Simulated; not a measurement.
**Hg (charge −0.2): single-point calculation**

- system: Hg (3 atoms in the cell, total charge −0.2)
- method: DFT PBE, scalar-relativistic, plane waves, PAW, no spin polarisation

The structure derives from a Materials Project entry. Figures and captions count atoms from 1; the log counts them from 0 in places.

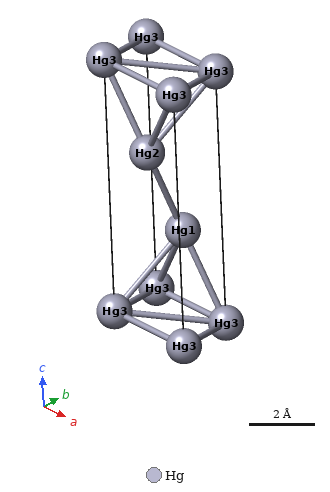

Figure 1. The input geometry (ball-and-stick view of the cell of the calculation, seen slightly off an axis; atoms are numbered from 1 in the order of the input).

### Key numbers

```tsv
quantity	value
outcome	converged
space group (tolerance 0.01 Å)	P-1 (2)
electrons treated	60.200
free energy	−41437.9586 eV
Fermi energy	12.046 eV
gap on the k-point mesh	none (metallic)
pressure	0.92 GPa
largest force (length of the vector)	0.016 eV/Å
hardware	1 thread of Arm Neoverse N1, 98 GiB of memory available, shared host
wall time	98 s
peak memory	0.73 GiB
```

Spin–orbit coupling is left out, which matters for Hg.

### Input
```yaml
crystal:
  lattice:
    - [3.3205578694, 0.0, 0.0]
    - [-1.4721436807, 3.0761348998, 0.0]
    - [-0.9583293978, -1.3972993748, 8.1206091033]
  atoms:
    - { symbol: Hg, position: [0.58607012, 0.74142229, 0.33525781] }
    - { symbol: Hg, position: [0.41392988, 0.25857771, 0.66474219] }
    - { symbol: Hg, position: [0.0, 0.0, 0.0] }
total_charge: -0.2
basis:
  ecutwfc: 420
  fft_grid_basis: typed
kpoints:
  mp_grid: { grid: [12, 12, 4] }
hamiltonian:
  xc: pbe
  pseudopotentials: { kind: paw }
scf:
  occupations: { method: gaussian, width: 0.05 }
output:
  forces: true
  stress: true
  eigenvalues: true
  bader: true
  write_density: true
  volumetric_format: npy
```

Launch command:
```bash
dft run input.yaml --threads 1 --pin off --max-ram 2560MiB --backend cpu --events-out ev --progress --plain --runs-dir out
```

### What the program printed
```
Engine: dft, aarch64-unknown-linux-gnu
Pseudopotentials: kind: paw
Pseudopotential: Hg, paw, valence charge 20, recommended cutoff 420 eV (normal), Hg.paw
Functional definition: PBE
  parameter kappa = 0.804
  parameter beta = 0.06672455060314922
  exchange = pbe_x(kappa = kappa, mu = beta*pi^2/3)
  correlation = pbe_c(beta = beta)
Crystal: 3 atoms, lattice volume = 82.948 Å³
Basis set: ecut = 420 eV, 1623 PW (Γ), exchange–correlation on 48×48×120 points (8 copies of the dense FFT grid, shifted against one another)
Bands: 37, of which v1, the nominal top of the filled ones, is band 30 counted from 1 (29 counted from 0)
Symmetry: 2 space group operations
Space group: P-1 (ITA 2), of the structure as read, at distance tolerance 4.4e-5 Å
k-points: 292 of 576
Non-local potential: Hg, projectors of the file, l = 0: 3, l = 1: 2, l = 2: 2, l = 3: 1
PAW form: soft (Blöchl's): semilocal exchange-correlation on the pseudo side does not see the compensation charge
PAW one-centre angular grid: Hg, 590 points (default); XC on 64 Gauss nodes
Initial density: superposition of atomic densities (neutral atoms scaled as one to the charged cell's electrons: chi_scale 0, normalization atom), corrected by the library's trained network
Initial wavefunctions: pseudopotential atomic-orbital guess
Functional: x = pbe(κ = 0.804, μ = 0.2195149727645171), c = pbe(β = 0.06672455060314922)
SCF iter   1: F=—  HF=-41438.037127 eV  |F-HF|=—  |Δ(HF+E_count)|=         —  Δρ=1.62e-2  dr2=2.29e-1  ethr=1.77e-3  ⟨swp⟩=6.6  Hψ=41033  notcnv=0  defer=12
preconditioner: auto → Kerker (q_TF=auto, 2.586 Å⁻¹)  [metal: Δε(μ)=0.019 eV  Ē_g=10.948 eV  σ=0.050 eV  W_gap=0.20  n_scr=28 (ndim 8)  ℏωp=24.5 eV  f_vac=0.001  D(μ)=0.50/eV (n_scr^D=2)]
SCF iter   2: F=—  HF=-41437.964861 eV  |F-HF|=—  |Δ(HF+E_count)|=   7.23e-2  Δρ=5.08e-3  dr2=2.86e-2  ethr=3.81e-4  ⟨swp⟩=2.7  Hψ=19414  notcnv=0  defer=583
SCF iter   3: F=—  HF=-41437.957686 eV  |F-HF|=—  |Δ(HF+E_count)|=   7.18e-3  Δρ=1.35e-3  dr2=1.02e-3  ethr=4.75e-5  ⟨swp⟩=2.0  Hψ=15856  notcnv=0  defer=583
SCF iter   4: F=—  HF=-41437.958530 eV  |F-HF|=—  |Δ(HF+E_count)|=   8.44e-4  Δρ=2.52e-4  dr2=4.73e-5  ethr=1.69e-6  ⟨swp⟩=2.0  Hψ=18107  notcnv=0  defer=583
SCF iter   5: F=—  HF=-41437.958553 eV  |F-HF|=—  |Δ(HF+E_count)|=   2.39e-5  Δρ=9.34e-5  dr2=1.19e-5  ethr=7.85e-8  ⟨swp⟩=2.1  Hψ=16193  notcnv=0  defer=583
SCF iter   6: F=—  HF=-41437.958557 eV  |F-HF|=—  |Δ(HF+E_count)|=   3.32e-6  Δρ=1.70e-5  dr2=6.41e-7  ethr=1.98e-8  ⟨swp⟩=2.0  Hψ=15512  notcnv=0  defer=583
SCF iter   7: F=—  HF=-41437.958557 eV  |F-HF|=—  |Δ(HF+E_count)|=   5.21e-8  Δρ=5.33e-6  dr2=1.01e-7  ethr=1.66e-10  ⟨swp⟩=8.6  Hψ=46677  notcnv=0
SCF iter   8: F=-41437.958557 eV  HF=-41437.958557 eV  |F-HF|=4.87e-9  |Δ(HF+E_count)|=   4.47e-9  Δρ=1.67e-6  dr2=9.16e-9  ethr=1.66e-10  ⟨swp⟩=4.4  Hψ=29157  notcnv=0
SCF 1 converged in 8 iterations: F = -41437.958557 eV  dr2 = 9.16e-9
  greatest PAW one-centre occupation: 1.000 electrons in one spin orbital (limit 2), on the Hg atom at site 1 (counted from 0), in its partial waves of l = 0
```

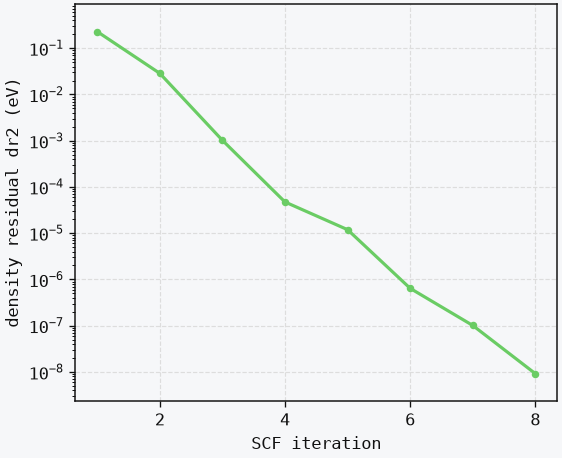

Figure 2. Convergence of the self-consistent field: density residual dr2 against the SCF iteration. The residual falls at every step.

```
SCF converged after 8 iterations
Free energy (F): -41437.958557 eV
Harris-Foulkes:  -41437.958557 eV  (|F-HF|=4.87e-9)
Internal energy: -41437.957812 eV  (E = F + TS)
E sigma→0 (E₀):  -41437.958184 eV
Entropy (-TS):   -0.000745 eV (-0.248 meV/atom)
Fermi energy:    12.046002 eV
--- Per-component energies (eV) ---
  E_band       = -1309.935675
  E_kinetic    = 1816.965907
  E_local      = -8225.478262  (includes V_loc(G=0)·N_el)
  E_nonlocal   = 218.115266
  E_hartree    = 3501.247460
  E_xc         = -663.330459
  E_vxc        = -789.274856  (∫ρ·V_xc dr)
  E_paw        = -29836.910665  (= ΣΔE_a)
  E_vpaw       = -1332.761830  (= ΣTr[D̂ρ^β])
  E_aug_tail   = 0.002753  (compensation charges beyond the density's cutoff)
  E_ewald      = -8248.569811
  E_smearing   = -0.000745  (= −TS)
  E_closure    = 0.000000  (closes the sum)
  E_deformation_potential = -3.212026  (in the stress; not in F)
  Σ components = -41437.958557   (vs F -41437.958557, Δ=0.00e0)
--- Forces (eV/Å), atoms counted from 1 ---
  atom   1  Hg     0.00299817    -0.01251180    -0.00869321
  atom   2  Hg    -0.00299817     0.01251180     0.00869321
  atom   3  Hg     0.00000000     0.00000000     0.00000000
  max |Σ_I F_I| component: 0.00e0 eV/Å
--- Stress (GPa, compression-positive) ---
        0.798843      -0.028066       0.008053
       -0.028066       0.910250       0.066349
        0.008053       0.066349       1.049957
  P = ⅓ Tr σ = 0.9197 GPa (9.197 kbar)
--- Band table (eV; the first three rows and the last of 292) ---
  k-point 0: bands = ["-102.4938", "-102.4935", "-102.4901", "-50.9451", "-50.9418", "-50.9332", "-50.9325", "-50.9313", "-50.9296", "-50.9286", "-50.9274", "-50.9269", "4.0377", "4.8013", "4.8263", "5.1702", "5.2258", "5.2684", "5.3858", "5.4620", "5.5173", "5.5827", "5.7066", "5.8595", "5.9968", "6.0218", "6.0628", "6.1387", "7.1203", "7.1753", "15.4770", "15.5453", "21.9633", "22.1976", "22.9801", "23.2828", "24.5840"]
  k-point 1: bands = ["-102.4938", "-102.4935", "-102.4901", "-50.9474", "-50.9382", "-50.9339", "-50.9317", "-50.9312", "-50.9297", "-50.9292", "-50.9281", "-50.9270", "4.2030", "4.7377", "4.8630", "5.1757", "5.2209", "5.2639", "5.3782", "5.5160", "5.5383", "5.5784", "5.6808", "5.8452", "5.8778", "5.9527", "5.9907", "6.0829", "6.2414", "8.7315", "12.9892", "18.2901", "21.5085", "22.6944", "22.9066", "23.7623", "24.1738"]
  k-point 2: bands = ["-102.4938", "-102.4935", "-102.4901", "-50.9487", "-50.9347", "-50.9343", "-50.9315", "-50.9313", "-50.9310", "-50.9293", "-50.9288", "-50.9271", "4.6024", "4.6538", "4.7078", "5.1614", "5.2669", "5.2764", "5.3121", "5.4165", "5.5764", "5.6026", "5.6433", "5.6593", "5.6874", "5.8686", "5.9588", "6.0992", "6.2960", "10.3365", "11.0717", "21.1683", "21.3165", "21.3243", "22.5809", "23.6523", "23.8642"]
  k-point 291: bands = ["-102.4934", "-102.4933", "-102.4898", "-50.9470", "-50.9460", "-50.9445", "-50.9407", "-50.9379", "-50.9355", "-50.9346", "-50.9326", "-50.9295", "4.7143", "4.7657", "4.9439", "4.9639", "5.3403", "5.3762", "5.3826", "5.3882", "5.8741", "5.8764", "6.1971", "6.2330", "6.2535", "6.2939", "6.3244", "10.0894", "10.0977", "11.1400", "11.4680", "14.2237", "15.1385", "15.7002", "16.9707", "19.3519", "20.1227"]
--- Bader charges: 3 sites ---
  site symbol  charge [e]  shift [e]
     0     Hg     -0.0673     0.0000
     1     Hg     -0.0673     0.0000
     2     Hg     -0.0654     0.0000
  estimated error of the sums over rays = 8.9e-5 e
```
